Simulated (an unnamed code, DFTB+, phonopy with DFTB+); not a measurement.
# HfO2 (P4_2/mnm): cheap methods against DFT phonons

Aim: how near do cheap force models come to DFT for the phonons of HfO2 (P4_2/mnm)?

Main program and level: unnamed code; DFT LDA, scalar-relativistic, plane waves, PAW (first level).

## (1) The structure

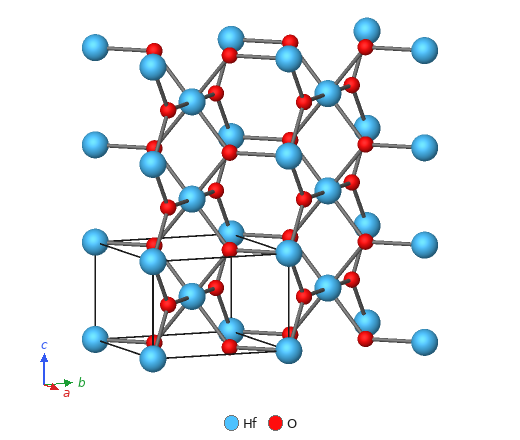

The starting structure, seen slightly off an axis (hafnium blue, oxygen red). 1×2×3 cells are drawn. Some periodic images of atoms are drawn too.

Coordinates:

```cif
data_structure
_symmetry_space_group_name_H-M 'P 1'
_symmetry_Int_Tables_number 1
_cell_length_a 4.8135
_cell_length_b 4.8135
_cell_length_c 3.2054
_cell_angle_alpha 90.000
_cell_angle_beta 90.000
_cell_angle_gamma 90.000
_cell_volume 74.27
loop_
_atom_site_label
_atom_site_type_symbol
_atom_site_fract_x
_atom_site_fract_y
_atom_site_fract_z
_atom_site_occupancy
Hf1 Hf 0.00000 0.00000 0.00000 1
Hf2 Hf 0.50000 0.50000 0.50000 1
O3 O 0.19496 0.80504 0.50000 1
O4 O 0.30504 0.30504 0.00000 1
O5 O 0.69496 0.69496 0.00000 1
O6 O 0.80504 0.19496 0.50000 1
```

## (2) A probe with smearing

A cheap run with smearing and empty bands tells whether the crystal has a gap, which sets the smearing width and the k meshes later on.

Input file input.yaml:

```yaml
crystal:
  lattice:
    - [4.81353299, 0.0, 0.0]
    - [0.0, 4.81353299, 0.0]
    - [0.0, 0.0, 3.20541541]
  atoms:
    - { symbol: Hf, position: [0.0, 0.0, 0.0] }
    - { symbol: Hf, position: [0.5, 0.5, 0.5] }
    - { symbol: O, position: [0.19495512, 0.80504488, 0.5] }
    - { symbol: O, position: [0.30504488, 0.30504488, 0.0] }
    - { symbol: O, position: [0.69495512, 0.69495512, 0.0] }
    - { symbol: O, position: [0.80504488, 0.19495512, 0.5] }
kpoints:
  mp_grid: { grid: [4, 4, 6] }
hamiltonian:
  xc: lda
scf:
  occupations: { method: gaussian, width: 0.1 }
output:
  forces: true
  stress: true
  eigenvalues: true
```

Launch:

```bash
dft run input.yaml --threads 2 --pin off --max-ram 5120MiB --backend cpu --events-out ev --progress --plain --runs-dir out
```

Numbers of over 12 decimals in the logs are rounded to 6 here.

The log of the run:

```text
Engine: dft, x86_64-unknown-linux-gnu
Pseudopotentials: kind: paw
Pseudopotential: Hf, paw, valence charge 26, recommended cutoff 420 eV (normal), Hf.paw
Pseudopotential: O, paw, valence charge 6, recommended cutoff 420 eV (normal), O.paw
Functional definition: SPW92
  exchange = slater_x
  correlation = pw_c
Crystal: 6 atoms, lattice volume = 74.270 Å³
Basis set: ecut = 420 eV, 1439 PW (Γ)
Bands: 46, of which v1, the nominal top of the filled ones, is band 38 counted from 1 (37 counted from 0)
Symmetry: 16 space group operations
Space group: P42/mnm (ITA 136), of the structure as read, at distance tolerance 4.2e-5 Å
k-points: 24 of 96
Non-local potential: Hf, projectors of the file, l = 0: 3, l = 1: 2, l = 2: 2, l = 3: 3
Non-local potential: O, projectors of the file, l = 0: 2, l = 1: 2, l = 2: 1
PAW form: soft (Blöchl's): semilocal exchange-correlation on the pseudo side does not see the compensation charge
[...]
atom   2  Hf     0.00000000     0.00000000     0.00000000
  atom   3  O     -0.02545876     0.02545876     0.00000000
  atom   4  O      0.02545876     0.02545876     0.00000000
  atom   5  O     -0.02545876    -0.02545876     0.00000000
  atom   6  O      0.02545876    -0.02545876     0.00000000
  max |Σ_I F_I| component: 1.39e-17 eV/Å
--- Stress (GPa, compression-positive) ---
       -3.462668       0.000000       0.000000
        0.000000      -3.462668       0.000000
        0.000000       0.000000      -4.714070
  P = ⅓ Tr σ = -3.8798 GPa (-38.798 kbar)
--- Band table (eV; the first three rows and the last of 24) ---
  k-point 0: bands = [... 34 lower, 11.6254, 11.8747, 11.8747, 12.2677, 16.0908, 16.2704, 17.4002, 17.7724, ... 3 higher]
  k-point 1: bands = [... 34 lower, 10.7439, 11.5305, 11.5305, 12.0704, 16.6315, 17.0586, 17.2154, 17.7310, ... 3 higher]
  k-point 2: bands = [... 34 lower, 10.7012, 11.2039, 11.2039, 11.3276, 17.1825, 17.5094, 18.0229, 18.0229, ... 3 higher]
  k-point 23: bands = [... 34 lower, 11.1775, 11.1775, 11.8008, 11.8008, 17.2936, 17.2936, 18.0471, 18.0471, ... 3 higher]
[key lines of the parts left out:]
SCF converged after 7 iterations
Free energy (F): -33185.855578 eV
Fermi energy:    14.179238 eV
```

Wall time 1.2 s (2 threads of AMD EPYC 9R45, shared host); peak memory 0.42 GiB; 1.5 s of CPU time.

Worked out from the results:

| Item | Value |
| --- | --- |
| pressure | -3.880 GPa |
| gap on the k-mesh | 3.823 eV |
| volume per atom | 12.38 Å³ |

A gap of 3.8 eV opens on this mesh, so the crystal is taken as an insulator; the start stands at -3.9 GPa.

## (3) Relaxation

Harmonic phonons need atoms free of forces, and the cell at zero pressure is wanted, so the reference level first brings cell and atoms to rest.

input.yaml: that of step 2 with these lines changed.

```diff
@@ -17,3 +17,3 @@
 scf:
-  occupations: { method: gaussian, width: 0.1 }
+  occupations: { method: gaussian, width: 0.02 }
 output:
@@ -22 +22,10 @@
   eigenvalues: true
+  write_density: true
+  write_potential: true
+  elf: true
+  volumetric_format: npy
+relax:
+  adjacent_minimum: "off"
+  f_tol: 0.005
+  max_steps: 80
+  cell: { stress_tol: 0.05 }
```

The log of the run:

```text
[...]
Crystal: 6 atoms, lattice volume = 74.270 Å³
Basis set: ecut = 420 eV, 1439 PW (Γ)
Bands: 46, of which v1, the nominal top of the filled ones, is band 38 counted from 1 (37 counted from 0)
Symmetry: 16 space group operations
[...]
k-points: 24 of 96
[...]
SCF iter   1: F=—  HF=-33185.912586 eV  |F-HF|=—  |Δ(HF+E_count)|=         —  Δρ=1.83e-2  dr2=2.25e-1  ethr=1.77e-3  ⟨swp⟩=5.9  Hψ=3558  notcnv=0
[...]
SCF iter   7: F=-33185.855578 eV  HF=-33185.855578 eV  |F-HF|=1.02e-8  |Δ(HF+E_count)|=   6.35e-7  Δρ=6.75e-6  dr2=5.33e-8  ethr=1.32e-10  ⟨swp⟩=11.5  Hψ=8370  notcnv=0
SCF 1 converged in 7 iterations: F = -33185.855578 eV  dr2 = 5.33e-8
[...]
relax step   1: F+E_penalty+E_count = -33185.85557802 eV  Δ(F+E_penalty+E_count) = +0.000e0 eV  max|allowed force component| = 2.546e-2 eV/Å  Δτ_max = 0.0000 Å  P = -3.880 GPa  Ω = 74.270 Å³  (7 SCF iters, dr2 threshold 1.00e-7 eV, accepted)
[...]
relax step   2: F+E_penalty+E_count = -33185.87747621 eV  Δ(F+E_penalty+E_count) = -2.190e-2 eV  max|allowed force component| = 6.050e-3 eV/Å  Δτ_max = 0.0023 Å  P = +0.929 GPa  Ω = 72.852 Å³  energy of the carried Pulay correction = +8.452e-3 eV  (8 SCF iters, dr2 threshold 6.00e-7 eV, accepted)
[...]
relax step   4: F+E_penalty+E_count = -33185.87689366 eV  Δ(F+E_penalty+E_count) = +1.094e-5 eV  max|allowed force component| = 6.203e-3 eV/Å  Δτ_max = 0.0011 Å  P = -0.014 GPa  Ω = 73.106 Å³  energy of the carried Pulay correction = +6.924e-3 eV  (4 SCF iters, dr2 threshold 4.95e-8 eV, accepted)
[...]
relax step   6: F+E_penalty+E_count = -33185.87015723 eV  Δ(F+E_penalty+E_count) = +6.740e-3 eV  max|allowed force component| = 7.592e-7 eV/Å  Δτ_max = 0.0000 Å  P = -0.152 GPa  Ω = 73.107 Å³  stress off target by 1.53e-1 GPa  SCF on the basis re-selected at this cell (its energy is not comparable with the rows above)  (6 SCF iters)
[...]
relax step   8: F+E_penalty+E_count = -33185.87008961 eV  Δ(F+E_penalty+E_count) = +3.620e-4 eV  max|allowed force component| = 1.013e-5 eV/Å  Δτ_max = 0.0000 Å  P = -0.007 GPa  Ω = 73.061 Å³  stress off target by 6.85e-3 GPa  SCF on the basis re-selected at this cell (its energy is not comparable with the rows above)  (6 SCF iters)
[...]
SCF converged after 6 iterations
Free energy (F): -33185.870090 eV
[...]
Internal energy: -33185.870090 eV  (E = F + TS)
E sigma→0 (E₀):  -33185.870090 eV
Fermi energy:    14.483130 eV
[...]
--- Forces (eV/Å), atoms counted from 1 ---
  atom   1  Hf     0.00000000     0.00000000     0.00000000
  atom   2  Hf    -0.00000000     0.00000000     0.00000000
  atom   3  O     -0.00001013     0.00001013    -0.00000000
  atom   4  O      0.00001013     0.00001013    -0.00000000
  atom   5  O     -0.00001013    -0.00001013     0.00000000
  atom   6  O      0.00001013    -0.00001013     0.00000000
  max |Σ_I F_I| component: 1.30e-18 eV/Å
--- Stress (GPa, compression-positive) ---
       -0.006848       0.000000       0.000000
        0.000000      -0.006848       0.000000
        0.000000       0.000000      -0.006727
  P = ⅓ Tr σ = -0.0068 GPa (-0.068 kbar)
--- Band table (eV; the first three rows and the last of 24) ---
  k-point 0: bands = [... 34 lower, 11.9177, 12.1606, 12.1606, 12.5447, 16.4216, 16.6048, 17.7570, 18.1421, ... 4 higher]
  k-point 1: bands = [... 34 lower, 11.0151, 11.8166, 11.8166, 12.3431, 16.9751, 17.4079, 17.5665, 18.0945, ... 4 higher]
  k-point 2: bands = [... 34 lower, 10.9664, 11.4945, 11.4945, 11.5817, 17.5336, 17.8770, 18.3898, 18.3898, ... 4 higher]
  k-point 23: bands = [... 34 lower, 11.4311, 11.4311, 12.0892, 12.0892, 17.6431, 17.6431, 18.4115, 18.4115, ... 4 higher]
--- Relaxed structure (6 steps of the walk, 6 accepted, 2 SCFs on fresh bases) ---
  F+E_penalty+E_count = -33185.87008961 eV   max|allowed force component| = 1.013e-5 eV/Å   (the final SCF, on the basis selected at the relaxed cell)
  cell:  # Å, volume = 73.0614 Å³
    - [4.788812, 0, 0.0]
    - [0, 4.788812, 0.0]
    - [0.0, 0.0, 3.185901]
  atoms:
    - { symbol: Hf, position: [0, 0, 0.0] }
    - { symbol: Hf, position: [0.500000, 0.500000, 0.5] }
    - { symbol: O, position: [0.195106, 0.804894, 0.5] }
    - { symbol: O, position: [0.304894, 0.304894, 0.0] }
    - { symbol: O, position: [0.695106, 0.695106, 0.0] }
    - { symbol: O, position: [0.804894, 0.195106, 0.5] }
```

Run time: 6.7 s. Hardware: 2 threads; peak memory 0.47 GiB.

Step by step:

| step | energy less that of the first step (eV) | largest force component (eV/Å) | pressure (GPa) | volume (Å³) |
| --- | --- | --- | --- | --- |
| 1 | 0.0000 | 0.0255 | -3.88 | 74.27 |
| 2 | -0.0219 | 0.0060 | 0.93 | 72.85 |
| 3 | -0.0213 | 0.0086 | 0.01 | 73.10 |
| 4 | -0.0213 | 0.0062 | -0.01 | 73.11 |
| 5 | -0.0213 | 0.0000 | 0.00 | 73.11 |
| 6* | -0.0146 | 0.0000 | -0.15 | 73.11 |
| 7 | -0.0149 | 0.0001 | 0.00 | 73.06 |
| 8* | -0.0145 | 0.0000 | -0.01 | 73.06 |

Relaxation steps marked * repeat the geometry before them on a plane-wave basis chosen anew for their cell, so energy and pressure can jump there.

The run keeps the 16 symmetry operations that it works with, so distortions that break them were not tested.

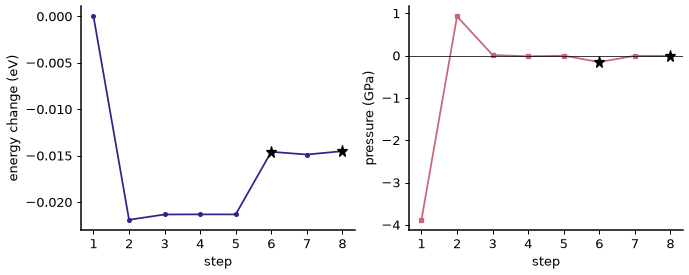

Energy and pressure along the relaxation. Stars mark steps on a basis chosen anew.

| conventional cell, symmetrised | before | after | change |
| --- | --- | --- | --- |
| a (Å) | 4.814 | 4.789 | -0.5 % |
| b (Å) | 4.814 | 4.789 | -0.5 % |
| c (Å) | 3.205 | 3.186 | -0.6 % |
| volume (Å³/atom) | 12.38 | 12.18 | -1.6 % |

Final coordinates:

```xyz
6
Lattice="4.7888 0.0000 0.0000 0.0000 4.7888 0.0000 0.0000 0.0000 3.1859" Properties=species:S:1:pos:R:3 pbc="T T T"
Hf    0.0000    0.0000    0.0000
Hf    2.3944    2.3944    1.5930
O     0.9343    3.8545    1.5930
O     1.4601    1.4601    0.0000
O     3.3287    3.3287    0.0000
O     3.8545    0.9343    1.5930
```

Worked out from the results:

```
pressure          : -0.006807 GPa
gap on the k-mesh : 3.877 eV
volume per atom   : 12.18 Å³
```

## (4) Tight relaxation

Linear response wants forces and stress near zero, so the relaxation is tightened. Mesh or smearing change with it, which can move the cell a little.

Input file input.yaml:

```yaml
crystal:
  lattice:
    - [4.7888119655, 0.0, 0.0]
    - [0.0, 4.7888119655, 0.0]
    - [0.0, 0.0, 3.1859007158]
  atoms:
    - { symbol: Hf, position: [0.0, 0.0, 0.0] }
    - { symbol: Hf, position: [0.5, 0.5, 0.5] }
    - { symbol: O, position: [0.1951062554, 0.8048937446, 0.5] }
    - { symbol: O, position: [0.3048937446, 0.3048937446, 0.0] }
    - { symbol: O, position: [0.6951062554, 0.6951062554, 0.0] }
    - { symbol: O, position: [0.8048937446, 0.1951062554, 0.5] }
kpoints:
  mp_grid: { grid: [4, 4, 8] }
hamiltonian:
  xc: lda
scf:
  occupations: { method: fixed }
output:
  forces: true
  stress: true
  eigenvalues: true
relax:
  adjacent_minimum: "off"
  f_tol: 0.001
  max_steps: 60
  cell: { stress_tol: 0.01 }
```

The log of the run:

```text
[...]
Crystal: 6 atoms, lattice volume = 73.061 Å³
Basis set: ecut = 420 eV, 1431 PW (Γ)
Bands: 46, of which v1, the nominal top of the filled ones, is band 38 counted from 1 (37 counted from 0)
Symmetry: 16 space group operations
[...]
k-points: 30 of 128
[...]
SCF iter   1: F=—  HF=-33185.927821 eV  |F-HF|=—  |Δ(HF+E_count)|=         —  Δρ=1.84e-2  dr2=2.23e-1  ethr=1.77e-3  ⟨swp⟩=3.5  Hψ=3960  notcnv=0  defer=99
[...]
SCF iter   7: F=-33185.870778 eV  HF=-33185.870778 eV  |F-HF|=6.92e-9  |Δ(HF+E_count)|=   7.32e-7  Δρ=6.47e-6  dr2=4.96e-8  ethr=1.32e-10  ⟨swp⟩=10.0  Hψ=7508  notcnv=0
SCF 1 converged in 7 iterations: F = -33185.870778 eV  dr2 = 4.96e-8
[...]
relax step   1: F+E_penalty+E_count = -33185.87077803 eV  Δ(F+E_penalty+E_count) = +0.000e0 eV  max|allowed force component| = 1.826e-4 eV/Å  Δτ_max = 0.0000 Å  P = -0.007 GPa  Ω = 73.061 Å³  (7 SCF iters, dr2 threshold 1.00e-7 eV, accepted)
[...]
relax step   2: F+E_penalty+E_count = -33185.87078961 eV  Δ(F+E_penalty+E_count) = -1.158e-5 eV  max|allowed force component| = 3.112e-4 eV/Å  Δτ_max = 0.0000 Å  P = +0.001 GPa  Ω = 73.059 Å³  energy of the carried Pulay correction = +1.151e-5 eV  (5 SCF iters, dr2 threshold 5.38e-10 eV, accepted)
[...]
relax step   3: F+E_penalty+E_count = -33185.87078961 eV  Δ(F+E_penalty+E_count) = -8.731e-11 eV  max|allowed force component| = 3.147e-4 eV/Å  Δτ_max = 0.0000 Å  P = +0.001 GPa  Ω = 73.059 Å³  stress off target by 3.59e-3 GPa  SCF on the basis re-selected at this cell (its energy is not comparable with the rows above)  (6 SCF iters)
basis re-selected at this cell: Δ(F+E_penalty+E_count) = -8.731e-11 eV, ΔP = -0.000 GPa vs the last step (what re-selecting the basis moved, of the pressure what is left beyond the Pulay correction that the steps carried, after the strain that the cell walked since its last selection, with what the two solves' SCF thresholds leave and, on support functions, any second-order correction that the steps lacked; it is no  [...]
SCF converged after 6 iterations
Free energy (F): -33185.870790 eV
[...]
Internal energy: -33185.870790 eV  (E = F + TS)
E sigma→0 (E₀):  -33185.870790 eV
Fermi energy:    12.544981 eV
[...]
--- Forces (eV/Å), atoms counted from 1 ---
  atom   1  Hf     0.00000000    -0.00000000    -0.00000000
  atom   2  Hf    -0.00000000    -0.00000000    -0.00000000
  atom   3  O     -0.00031473     0.00031473    -0.00000000
  atom   4  O      0.00031473     0.00031473    -0.00000000
  atom   5  O     -0.00031473    -0.00031473     0.00000000
  atom   6  O      0.00031473    -0.00031473     0.00000000
  max |Σ_I F_I| component: 3.04e-18 eV/Å
--- Stress (GPa, compression-positive) ---
       -0.000119       0.000000       0.000000
        0.000000      -0.000119       0.000000
        0.000000       0.000000       0.003585
  P = ⅓ Tr σ = 0.0011 GPa (0.011 kbar)
--- Band table (eV; the first three rows and the last of 30) ---
  k-point 0: bands = [... 34 lower, 11.9180, 12.1608, 12.1608, 12.5450, 16.4219, 16.6055, 17.7576, 18.1429, ... 4 higher]
  k-point 1: bands = [... 34 lower, 11.3417, 11.9589, 11.9589, 12.4366, 16.7643, 17.1105, 17.6349, 18.0930, ... 4 higher]
  k-point 2: bands = [... 34 lower, 11.1832, 11.5075, 11.5075, 12.0428, 17.4293, 17.4785, 18.0211, 18.1933, ... 4 higher]
  k-point 29: bands = [... 34 lower, 11.4313, 11.4313, 12.0895, 12.0895, 17.6437, 17.6437, 18.4117, 18.4117, ... 4 higher]
--- Relaxed structure (2 steps of the walk, 2 accepted, 1 SCFs on fresh bases) ---
[...]
cell:  # Å, volume = 73.0594 Å³
    - [4.788853, 0.0, 0.0]
    - [0.0, 4.788853, 0.0]
    - [0.0, 0.0, 3.185760]
  atoms:
    - { symbol: Hf, position: [0, 0, 0.0] }
    - { symbol: Hf, position: [0.500000, 0.500000, 0.5] }
    - { symbol: O, position: [0.195110, 0.804890, 0.5] }
    - { symbol: O, position: [0.304890, 0.304890, 0.0] }
    - { symbol: O, position: [0.695110, 0.695110, 0.0] }
    - { symbol: O, position: [0.804890, 0.195110, 0.5] }
```

Run time: 2.8 s. Hardware: 2 threads; peak memory 0.47 GiB; 5.4 s of CPU time.

Little changed from the start: no atom moved by 0.005 Å and no cell edge by 0.1 %.

Numbers from this step:

```yaml
pressure: 0.001116 GPa
```

The pressure is down to 0.001 GPa, small enough for phonons.

(Part 1 of 4 ends here.)

[Host names and launcher messages were left out of these logs when they were recorded.]

[Logs are printed without paths, hosts, clocks, repeated set-up lines and the standing remarks that a program may print on its own settings, such as how far it seeks lower states.]

[Hosts, paths, dates, database ids (printed as entryN), source tags and the programs' standing remarks are cut or masked in the printed files.]
